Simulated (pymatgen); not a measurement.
# AgRhO₂ seen with X-rays and with neutrons

AgRhO₂ (space group P6₃/mmc, No. 194); a = 3.123 Å and c = 12.639 Å (computed by DFT). The two patterns below are simulations from the same structure, for Cu Kα₁ radiation (1.5406 Å) and neutrons of 2.0775 Å (without magnetic scattering). The axis Q = 4π sin θ/λ doesn’t depend on the wavelength, so lines of the same planes stand at the same place.

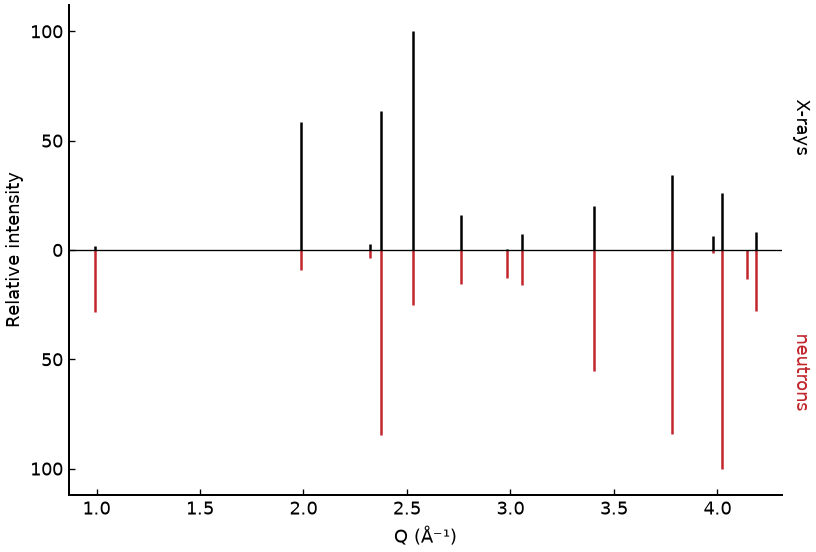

In the range that both cover, (102) (d = 2.487 Å) is the strongest line with X-rays and (110) (d = 1.562 Å) with neutrons. (110) goes from 26 % with X-rays to 100 % with neutrons. (102) goes from 100 % with X-rays to 25 % with neutrons. X-rays scatter from electrons, so Ag with 47 of them outweighs O with 8, and the atoms' scattering falls off towards high Q. Neutrons scatter from nuclei, without such a fall-off, and with scattering lengths that have nothing to do with the number of electrons: 5.9 fm for Ag, 5.9 fm for Rh and 5.8 fm for O. The X-ray pattern was computed with B factors of 0.8 to 1.2 Å², the neutron pattern with the atoms at rest. Both patterns are scaled to their strongest line in the range shown; lines under about 0.5 % are missing. Whether AgRhO₂ takes this structure at room conditions isn't tested here.

Measured cost of the runs behind these results (pymatgen, AgRhO2), all on 1 thread of Arm Neoverse V1, shared host:

| run | wall time |
| --- | --- |
| X-ray powder pattern | 1.5 s |
| neutron powder pattern | 1.5 s |
